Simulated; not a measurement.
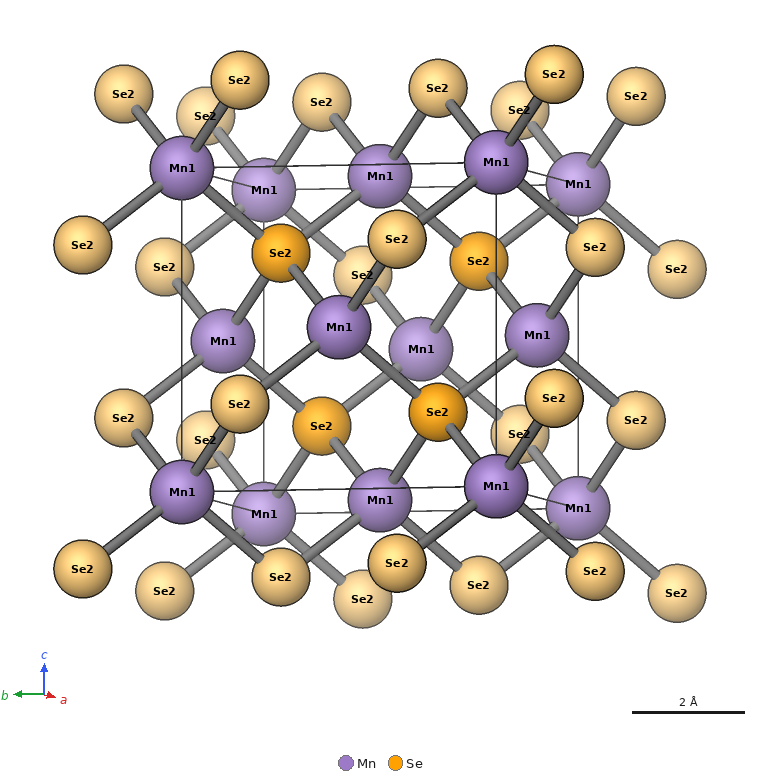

Fig. 1: The structure as given in the input (ball-and-stick view of the cell 4 times as large as that of the calculation, set on its symmetry axes, seen at an oblique angle; neighbours outside the cell are drawn fainter; atoms are numbered from 1 in the order of the input). An atom can appear more than once, as a periodic image. Near neighbours in the periodic cell (some may lie outside the picture): Mn has 4 Se at 2.52 Å; Se has 4 Mn at 2.52 Å.

**Run report: MnSe, geometry relaxation (part 1 of 2)**

MnSe (2 atoms in the cell), computed with DFT LDA, scalar-relativistic, plane waves, PAW, spin-polarised.

The structure derives from an entry of the Crystallography Open Database. Figures and captions count atoms from 1; the log counts them from 0 in places.

Output
```
Engine: dft, x86_64-unknown-linux-gnu
Pseudopotentials: kind: paw
Pseudopotential: Mn, paw, valence charge 15, recommended cutoff 420 eV (normal), Mn.paw
Pseudopotential: Se, paw, valence charge 16, recommended cutoff 420 eV (normal), Se.paw
Functional definition: SPW92
  exchange = slater_x
  correlation = pw_c
Crystal: 2 atoms, lattice volume = 49.284 Å³
Basis set: ecut = 420 eV, 941 PW (Γ)
Bands: 22, of which v1, the nominal top of the filled ones, is band 16 counted from 1 (15 counted from 0)
Symmetry: 24 space group operations
Space group: F-43m (ITA 216), of the structure as read, at distance tolerance 3.7e-5 Å
Magnetic group: BNS 216.74 (UNI 1576), of the structure as read, at distance tolerance 3.7e-5 Å
k-points: 72 of 1728 (time reversal used)
Non-local potential: Mn, projectors of the file, l = 0: 3, l = 1: 2, l = 2: 3, l = 3: 1
Non-local potential: Se, projectors of the file, l = 0: 2, l = 1: 2, l = 2: 3, l = 3: 1
PAW form: soft (Blöchl's): semilocal exchange-correlation on the pseudo side does not see the compensation charge
PAW frozen core: Mn, regenerated for the run's functional, and the local potential with it (the file was generated under x = pbe(κ = 0.804, μ = 0.2195149727645171), c = pbe(β = 0.06672455060314922))
PAW frozen core: Se, regenerated for the run's functional, and the local potential with it (the file was generated under x = pbe(κ = 0.804, μ = 0.2195149727645171), c = pbe(β = 0.06672455060314922))
PAW one-centre angular grid: Mn, 590 points (default); XC on 64 Gauss nodes
PAW one-centre angular grid: Se, 590 points (default); XC on 64 Gauss nodes
Initial density: superposition of atomic densities (chi_scale 0.1, normalization cell, long waves kept (reshape's long-wave potential 0.00 eV rms))
Starting moments: Σ|m| = 4.49 μB on 1 of 2 sites
Initial wavefunctions: pseudopotential atomic-orbital guess
Functional: x = slater, c = lda
SCF iter   1: F=—  HF=-9225.119904 eV  |F-HF|=—  |Δ(HF+E_count)|=         —  Δρ=6.63e-2 (↑6.63e-2 ↓5.63e-2)  dr2=7.95e0  dr2_m=4.36e-2  M=4.479 μB ∫|m|=4.482 μB  β_m=0.30  ethr=3.10e-3  ⟨swp⟩=5.0  Hψ=12783  notcnv=0
Mixer restart at iter 1: flushing history
preconditioner: auto → Kerker (q_TF=auto, 2.525 Å⁻¹)  [metal: Δε(μ)=0.008 eV  Ē_g=8.895 eV  σ=0.100 eV  W_gap=0.04  n_scr=14 (ndim 8)  ℏωp=19.1 eV  f_vac=0.034  D(μ)=2.35/eV (n_scr^D=14)]
spin=Collinear: Kerker preconditioning applied to the charge; magnetization (m = ρ↑ − ρ↓) channel mixes plain (no charge-response kernel on spin).
SCF iter   2: F=—  HF=-9224.669093 eV  |F-HF|=—  |Δ(HF+E_count)|=   4.51e-1  Δρ=2.69e-2 (↑2.65e-2 ↓2.69e-2)  dr2=1.99e0  dr2_m=7.29e-3  M=4.582 μB ∫|m|=4.584 μB  β_m=0.40  ethr=3.10e-3  ⟨swp⟩=3.0  Hψ=7736  notcnv=0  defer=172
SCF iter   3: F=—  HF=-9224.486905 eV  |F-HF|=—  |Δ(HF+E_count)|=   1.82e-1  Δρ=1.14e-2 (↑1.03e-2 ↓1.14e-2)  dr2=3.33e-1  dr2_m=3.81e-3  M=4.644 μB ∫|m|=4.647 μB  β_m=0.63  ethr=3.10e-3  ⟨swp⟩=2.3  Hψ=5149  notcnv=0  defer=179
SCF iter   4: F=—  HF=-9224.341425 eV  |F-HF|=—  |Δ(HF+E_count)|=   1.45e-1  Δρ=6.46e-3 (↑4.71e-3 ↓6.46e-3)  dr2=4.31e-2  dr2_m=9.88e-4  M=4.722 μB ∫|m|=4.725 μB  β_m=0.82  ethr=1.07e-3  ⟨swp⟩=2.8  Hψ=5224  notcnv=0  defer=189
SCF iter   5: F=—  HF=-9224.364016 eV  |F-HF|=—  |Δ(HF+E_count)|=         —  Δρ=3.45e-3 (↑2.40e-3 ↓3.45e-3)  dr2=6.04e-3  dr2_m=3.17e-3  M=4.778 μB ∫|m|=4.781 μB  β_m=0.82  ethr=1.39e-4  ⟨swp⟩=2.0  Hψ=4906  notcnv=0  defer=186
Mixer restart at iter 5: flushing history
SCF iter   6: F=—  HF=-9224.364136 eV  |F-HF|=—  |Δ(HF+E_count)|=   1.20e-4  Δρ=9.86e-4 (↑9.86e-4 ↓9.80e-4)  dr2=1.55e-3  dr2_m=2.50e-4  M=4.778 μB ∫|m|=4.781 μB  β_m=0.91  ethr=1.95e-5  ⟨swp⟩=2.4  Hψ=4782  notcnv=0  defer=186
SCF iter   7: F=—  HF=-9224.364244 eV  |F-HF|=—  |Δ(HF+E_count)|=   1.07e-4  Δρ=5.09e-4 (↑5.09e-4 ↓4.05e-4)  dr2=5.44e-4  dr2_m=3.51e-6  M=4.779 μB ∫|m|=4.782 μB  β_m=0.79  ethr=5.01e-6  ⟨swp⟩=2.7  Hψ=5034  notcnv=0  defer=186
SCF iter   8: F=—  HF=-9224.364079 eV  |F-HF|=—  |Δ(HF+E_count)|=   1.64e-4  Δρ=2.81e-4 (↑1.79e-4 ↓2.81e-4)  dr2=1.59e-4  dr2_m=4.03e-6  M=4.777 μB ∫|m|=4.780 μB  β_m=0.89  ethr=1.75e-6  ⟨swp⟩=2.0  Hψ=5042  notcnv=0  defer=186
SCF iter   9: F=—  HF=-9224.364105 eV  |F-HF|=—  |Δ(HF+E_count)|=   2.54e-5  Δρ=2.45e-4 (↑2.45e-4 ↓7.80e-5)  dr2=2.73e-5  dr2_m=4.19e-6  M=4.776 μB ∫|m|=4.778 μB  β_m=0.72  ethr=5.12e-7  ⟨swp⟩=2.1  Hψ=4081  notcnv=0  defer=186
SCF iter  10: F=—  HF=-9224.364093 eV  |F-HF|=—  |Δ(HF+E_count)|=   1.20e-5  Δρ=6.05e-5 (↑3.71e-5 ↓6.05e-5)  dr2=1.61e-6  dr2_m=4.76e-7  M=4.776 μB ∫|m|=4.779 μB  β_m=0.86  ethr=8.82e-8  ⟨swp⟩=2.0  Hψ=5256  notcnv=0  defer=186
SCF iter  11: F=—  HF=-9224.364094 eV  |F-HF|=—  |Δ(HF+E_count)|=   1.73e-6  Δρ=1.41e-5 (↑1.41e-5 ↓9.17e-6)  dr2=1.51e-7  dr2_m=3.73e-9  M=4.777 μB ∫|m|=4.779 μB  β_m=0.93  ethr=5.18e-9  ⟨swp⟩=2.0  Hψ=3949  notcnv=0  defer=186
SCF iter  12: F=—  HF=-9224.364094 eV  |F-HF|=—  |Δ(HF+E_count)|=   1.11e-8  Δρ=1.92e-6 (↑1.92e-6 ↓1.06e-6)  dr2=2.38e-9  dr2_m=4.31e-10  M=4.777 μB ∫|m|=4.779 μB  β_m=0.96  ethr=4.87e-10  ⟨swp⟩=2.3  Hψ=5188  notcnv=0  defer=186
SCF iter  13: F=-9224.364094 eV  HF=-9224.364094 eV  |F-HF|=7.93e-10  |Δ(HF+E_count)|=   1.25e-9  Δρ=8.85e-7 (↑8.85e-7 ↓7.80e-7)  dr2=1.30e-9  dr2_m=9.86e-12  M=4.777 μB ∫|m|=4.779 μB  ethr=7.68e-12  ⟨swp⟩=6.8  Hψ=17764  notcnv=0
SCF 1 converged in 13 iterations: F = -9224.364094 eV  dr2 = 1.30e-9
  greatest PAW one-centre occupation: 1.004 electrons in one spin orbital (limit 2), on the Mn atom at site 0 (counted from 0), in its partial waves of l = 1
relax step   1: F+E_penalty+E_count = -9224.36409442 eV  Δ(F+E_penalty+E_count) = +0.000e0 eV  max|allowed force component| = 8.211e-17 eV/Å  Δτ_max = 0.0000 Å  P = -3.286 GPa  Ω = 49.284 Å³  (13 SCF iters, dr2 threshold 1.00e-7 eV, accepted)
Crystal: 2 atoms, lattice volume = 46.793 Å³
Initial density: handed on by an earlier stage of this run
Starting moments: Σ|m| = 4.49 μB on 1 of 2 sites; this step starts from the density that it was given
Initial wavefunctions: those handed on with the density
iter 1 solved again at ethr=5.73e-5 eV; its pass at ethr=3.10e-3 eV (dr2=1.78e-2 eV) is discarded
SCF iter   1: F=—  HF=-9224.405251 eV  |F-HF|=—  |Δ(HF+E_count)|=         —  Δρ=8.41e-3 (↑6.03e-3 ↓8.41e-3)  dr2=1.77e-2  dr2_m=2.09e-2  M=4.601 μB ∫|m|=4.602 μB  β_m=0.30  ethr=5.73e-5  ⟨swp⟩=1.0  Hψ=16280  notcnv=0
preconditioner: auto → Kerker (q_TF=auto, 2.547 Å⁻¹)  [metal: Δε(μ)=0.044 eV  Ē_g=9.089 eV  σ=0.100 eV  W_gap=0.24  n_scr=14 (ndim 8)  ℏωp=19.6 eV  f_vac=0.087  D(μ)=1.58/eV (n_scr^D=14)]
spin=Collinear: Kerker preconditioning applied to the charge; magnetization (m = ρ↑ − ρ↓) channel mixes plain (no charge-response kernel on spin).
SCF iter   2: F=—  HF=-9224.405665 eV  |F-HF|=—  |Δ(HF+E_count)|=   4.14e-4  Δρ=6.03e-3 (↑4.94e-3 ↓6.03e-3)  dr2=9.59e-3  dr2_m=1.20e-2  M=4.597 μB ∫|m|=4.599 μB  β_m=0.65  ethr=5.70e-5  ⟨swp⟩=1.6  Hψ=3418  notcnv=0
SCF iter   3: F=—  HF=-9224.403837 eV  |F-HF|=—  |Δ(HF+E_count)|=   1.83e-3  Δρ=1.00e-3 (↑1.00e-3 ↓3.74e-4)  dr2=1.02e-3  dr2_m=9.73e-5  M=4.595 μB ∫|m|=4.597 μB  β_m=0.58  ethr=3.09e-5  ⟨swp⟩=2.0  Hψ=4768  notcnv=0
SCF iter   4: F=—  HF=-9224.403507 eV  |F-HF|=—  |Δ(HF+E_count)|=   3.30e-4  Δρ=4.92e-4 (↑3.54e-4 ↓4.92e-4)  dr2=2.33e-4  dr2_m=2.06e-5  M=4.597 μB ∫|m|=4.598 μB  β_m=0.79  ethr=3.29e-6  ⟨swp⟩=2.5  Hψ=4855  notcnv=0
SCF iter   5: F=—  HF=-9224.403578 eV  |F-HF|=—  |Δ(HF+E_count)|=   7.18e-5  Δρ=1.10e-4 (↑1.09e-4 ↓1.10e-4)  dr2=3.73e-5  dr2_m=1.14e-6  M=4.600 μB ∫|m|=4.602 μB  β_m=0.87  ethr=7.51e-7  ⟨swp⟩=2.0  Hψ=4028  notcnv=0
SCF iter   6: F=—  HF=-9224.403575 eV  |F-HF|=—  |Δ(HF+E_count)|=   3.05e-6  Δρ=9.23e-5 (↑5.73e-5 ↓9.23e-5)  dr2=9.63e-6  dr2_m=1.29e-6  M=4.600 μB ∫|m|=4.602 μB  β_m=0.83  ethr=1.20e-7  ⟨swp⟩=2.0  Hψ=4702  notcnv=0
SCF iter   7: F=—  HF=-9224.403575 eV  |F-HF|=—  |Δ(HF+E_count)|=   7.79e-7  Δρ=4.35e-5 (↑4.35e-5 ↓3.68e-5)  dr2=2.90e-6  dr2_m=1.71e-8  M=4.601 μB ∫|m|=4.602 μB  β_m=0.91  ethr=3.11e-8  ⟨swp⟩=2.1  Hψ=4744  notcnv=0
SCF iter   8: F=—  HF=-9224.403575 eV  |F-HF|=—  |Δ(HF+E_count)|=   3.44e-7  Δρ=9.10e-6 (↑9.10e-6 ↓5.00e-6)  dr2=8.39e-8  dr2_m=4.37e-9  M=4.600 μB ∫|m|=4.602 μB  β_m=0.95  ethr=9.37e-9  ⟨swp⟩=2.3  Hψ=4509  notcnv=0
SCF iter   9: F=-9224.403575 eV  HF=-9224.403575 eV  |F-HF|=6.24e-8  |Δ(HF+E_count)|=   5.35e-8  Δρ=6.77e-6 (↑6.16e-6 ↓6.77e-6)  dr2=8.33e-8  dr2_m=4.34e-10  M=4.600 μB ∫|m|=4.602 μB  ethr=2.71e-10  ⟨swp⟩=4.6  Hψ=16140  notcnv=0
SCF 2 converged in 9 iterations: F = -9224.403575 eV  dr2 = 8.33e-8
relax step   2: F+E_penalty+E_count = -9224.40357487 eV  Δ(F+E_penalty+E_count) = -3.948e-2 eV  max|allowed force component| = 5.320e-17 eV/Å  Δτ_max = 0.0000 Å  P = -1.720 GPa  Ω = 46.793 Å³  energy of the carried Pulay correction = +4.586e-4 eV  (9 SCF iters, dr2 threshold 2.00e-7 eV, accepted)
Crystal: 2 atoms, lattice volume = 44.333 Å³
Basis set: ecut = 420 eV, 893 PW (Γ)
iter 1 solved again at ethr=5.22e-5 eV; its pass at ethr=3.10e-3 eV (dr2=1.62e-2 eV) is discarded
SCF iter   1: F=—  HF=-9224.416725 eV  |F-HF|=—  |Δ(HF+E_count)|=         —  Δρ=9.97e-3 (↑7.93e-3 ↓9.97e-3)  dr2=1.61e-2  dr2_m=3.10e-2  M=4.396 μB ∫|m|=4.396 μB  β_m=0.30  ethr=5.22e-5  ⟨swp⟩=1.0  Hψ=16409  notcnv=0
preconditioner: auto → Kerker (q_TF=auto, 2.570 Å⁻¹)  [metal: Δε(μ)=0.029 eV  Ē_g=9.308 eV  σ=0.100 eV  W_gap=0.16  n_scr=14 (ndim 8)  ℏωp=20.1 eV  f_vac=0.063  D(μ)=1.64/eV (n_scr^D=14)]
spin=Collinear: Kerker preconditioning applied to the charge; magnetization (m = ρ↑ − ρ↓) channel mixes plain (no charge-response kernel on spin).
SCF iter   2: F=—  HF=-9224.417549 eV  |F-HF|=—  |Δ(HF+E_count)|=   8.24e-4  Δρ=7.32e-3 (↑6.32e-3 ↓7.32e-3)  dr2=9.44e-3  dr2_m=1.79e-2  M=4.388 μB ∫|m|=4.389 μB  β_m=0.65  ethr=5.19e-5  ⟨swp⟩=1.0  Hψ=3169  notcnv=0
SCF iter   3: F=—  HF=-9224.416316 eV  |F-HF|=—  |Δ(HF+E_count)|=   1.23e-3  Δρ=1.15e-3 (↑1.15e-3 ↓4.12e-4)  dr2=1.20e-3  dr2_m=1.28e-4  M=4.374 μB ∫|m|=4.374 μB  β_m=0.58  ethr=3.05e-5  ⟨swp⟩=2.0  Hψ=4867  notcnv=0
SCF iter   4: F=—  HF=-9224.415946 eV  |F-HF|=—  |Δ(HF+E_count)|=   3.70e-4  Δρ=4.30e-4 (↑3.81e-4 ↓4.30e-4)  dr2=2.66e-4  dr2_m=1.16e-5  M=4.374 μB ∫|m|=4.374 μB  β_m=0.79  ethr=3.87e-6  ⟨swp⟩=2.6  Hψ=4682  notcnv=0
SCF iter   5: F=—  HF=-9224.415981 eV  |F-HF|=—  |Δ(HF+E_count)|=   3.51e-5  Δρ=2.24e-4 (↑1.44e-4 ↓2.24e-4)  dr2=4.17e-5  dr2_m=8.06e-6  M=4.379 μB ∫|m|=4.379 μB  β_m=0.90  ethr=8.59e-7  ⟨swp⟩=1.7  Hψ=3664  notcnv=0
SCF iter   6: F=—  HF=-9224.415984 eV  |F-HF|=—  |Δ(HF+E_count)|=   3.46e-6  Δρ=8.10e-5 (↑7.59e-5 ↓8.10e-5)  dr2=6.88e-6  dr2_m=1.61e-6  M=4.379 μB ∫|m|=4.380 μB  β_m=0.85  ethr=1.35e-7  ⟨swp⟩=2.0  Hψ=5007  notcnv=0
SCF iter   7: F=—  HF=-9224.415984 eV  |F-HF|=—  |Δ(HF+E_count)|=   8.24e-7  Δρ=4.00e-5 (↑4.00e-5 ↓3.75e-5)  dr2=2.50e-6  dr2_m=8.94e-9  M=4.380 μB ∫|m|=4.380 μB  β_m=0.92  ethr=2.22e-8  ⟨swp⟩=2.0  Hψ=5023  notcnv=0
SCF iter   8: F=—  HF=-9224.415984 eV  |F-HF|=—  |Δ(HF+E_count)|=   3.41e-7  Δρ=1.52e-5 (↑9.68e-6 ↓1.52e-5)  dr2=3.16e-7  dr2_m=6.88e-9  M=4.379 μB ∫|m|=4.380 μB  β_m=0.96  ethr=8.07e-9  ⟨swp⟩=2.1  Hψ=4687  notcnv=0
SCF iter   9: F=-9224.415984 eV  HF=-9224.415984 eV  |F-HF|=9.65e-8  |Δ(HF+E_count)|=   2.77e-8  Δρ=9.57e-6 (↑7.07e-6 ↓9.57e-6)  dr2=1.25e-7  dr2_m=1.36e-9  M=4.379 μB ∫|m|=4.380 μB  ethr=6.45e-10  ⟨swp⟩=5.7  Hψ=17873  notcnv=0
SCF 3 converged in 9 iterations: F = -9224.415984 eV  dr2 = 1.25e-7
relax step   3: F+E_penalty+E_count = -9224.41598389 eV  Δ(F+E_penalty+E_count) = -1.241e-2 eV  max|allowed force component| = 6.823e-17 eV/Å  Δτ_max = 0.0000 Å  P = +0.175 GPa  Ω = 44.333 Å³  energy of the carried Pulay correction = +9.354e-4 eV  (9 SCF iters, dr2 threshold 2.00e-7 eV, accepted)
Crystal: 2 atoms, lattice volume = 44.550 Å³
iter 1 solved again at ethr=1.44e-7 eV; its pass at ethr=3.10e-3 eV (dr2=4.47e-5 eV) is discarded
SCF iter   1: F=—  HF=-9224.415990 eV  |F-HF|=—  |Δ(HF+E_count)|=         —  Δρ=8.37e-4 (↑8.37e-4 ↓7.13e-4)  dr2=4.53e-5  dr2_m=2.37e-4  M=4.397 μB ∫|m|=4.397 μB  β_m=0.65  ethr=1.44e-7  ⟨swp⟩=2.0  Hψ=16043  notcnv=0
preconditioner: auto → none  [metal: Δε(μ)=0.032 eV  Ē_g=9.300 eV  σ=0.100 eV  W_gap=0.18  n_scr=8 (ndim 8)  ℏωp=20.1 eV  f_vac=0.067  D(μ)=1.65/eV (n_scr^D=14)]
SCF iter   2: F=—  HF=-9224.416019 eV  |F-HF|=—  |Δ(HF+E_count)|=   2.89e-5  Δρ=3.60e-4 (↑2.79e-4 ↓3.60e-4)  dr2=7.21e-6  dr2_m=4.14e-5  M=4.398 μB ∫|m|=4.399 μB  β_m=0.65  ethr=1.44e-7  ⟨swp⟩=2.0  Hψ=4095  notcnv=0
SCF iter   3: F=—  HF=-9224.416067 eV  |F-HF|=—  |Δ(HF+E_count)|=   4.75e-5  Δρ=2.80e-4 (↑2.80e-4 ↓1.53e-4)  dr2=6.66e-6  dr2_m=1.84e-5  M=4.402 μB ∫|m|=4.403 μB  β_m=0.60  ethr=2.32e-8  ⟨swp⟩=2.0  Hψ=5416  notcnv=0
SCF iter   4: F=—  HF=-9224.416069 eV  |F-HF|=—  |Δ(HF+E_count)|=   2.48e-6  Δρ=5.34e-5 (↑2.74e-5 ↓5.34e-5)  dr2=2.18e-6  dr2_m=1.69e-7  M=4.403 μB ∫|m|=4.403 μB  β_m=0.63  ethr=2.15e-8  ⟨swp⟩=2.0  Hψ=5401  notcnv=0
SCF iter   5: F=—  HF=-9224.416072 eV  |F-HF|=—  |Δ(HF+E_count)|=   3.01e-6  Δρ=2.45e-5 (↑2.45e-5 ↓1.47e-5)  dr2=1.07e-7  dr2_m=1.35e-7  M=4.403 μB ∫|m|=4.404 μB  β_m=0.65  ethr=7.03e-9  ⟨swp⟩=2.1  Hψ=4981  notcnv=0
SCF iter   6: F=—  HF=-9224.416073 eV  |F-HF|=—  |Δ(HF+E_count)|=   6.94e-7  Δρ=5.81e-6 (↑4.28e-6 ↓5.81e-6)  dr2=3.13e-8  dr2_m=3.83e-9  M=4.404 μB ∫|m|=4.404 μB  β_m=0.69  ethr=3.44e-10  ⟨swp⟩=2.0  Hψ=4981  notcnv=0
SCF iter   7: F=-9224.416073 eV  HF=-9224.416073 eV  |F-HF|=1.40e-8  |Δ(HF+E_count)|=   7.25e-8  Δρ=4.59e-6 (↑1.17e-6 ↓4.59e-6)  dr2=1.63e-8  dr2_m=1.43e-9  M=4.404 μB ∫|m|=4.404 μB  ethr=1.01e-10  ⟨swp⟩=4.9  Hψ=17195  notcnv=0
SCF 4 converged in 7 iterations: F = -9224.416073 eV  dr2 = 1.63e-8
relax step   4: F+E_penalty+E_count = -9224.41607314 eV  Δ(F+E_penalty+E_count) = -8.925e-5 eV  max|allowed force component| = 5.493e-17 eV/Å  Δτ_max = 0.0000 Å  P = +0.019 GPa  Ω = 44.550 Å³  energy of the carried Pulay correction = +8.924e-4 eV  (7 SCF iters, dr2 threshold 7.69e-8 eV, accepted)
Initial wavefunctions: pseudopotential atomic-orbital guess (no wavefunctions were taken with the density)
iter 1 solved again at ethr=6.44e-8 eV; its pass at ethr=3.10e-3 eV (dr2=2.00e-5 eV) is discarded
```

Time and hardware: a run of the LDA cell relaxation behind this (2 atoms in its input) took 24 s of wall time on one thread of AMD EPYC 9R45 (Zen 5), with a peak memory of 0.48 GiB. Command: `dft run input.yaml --threads 1 --pin off --max-ram 3072MiB --backend cpu --events-out ev --progress --plain --runs-dir out`. The host was shared, and the program was a development build.
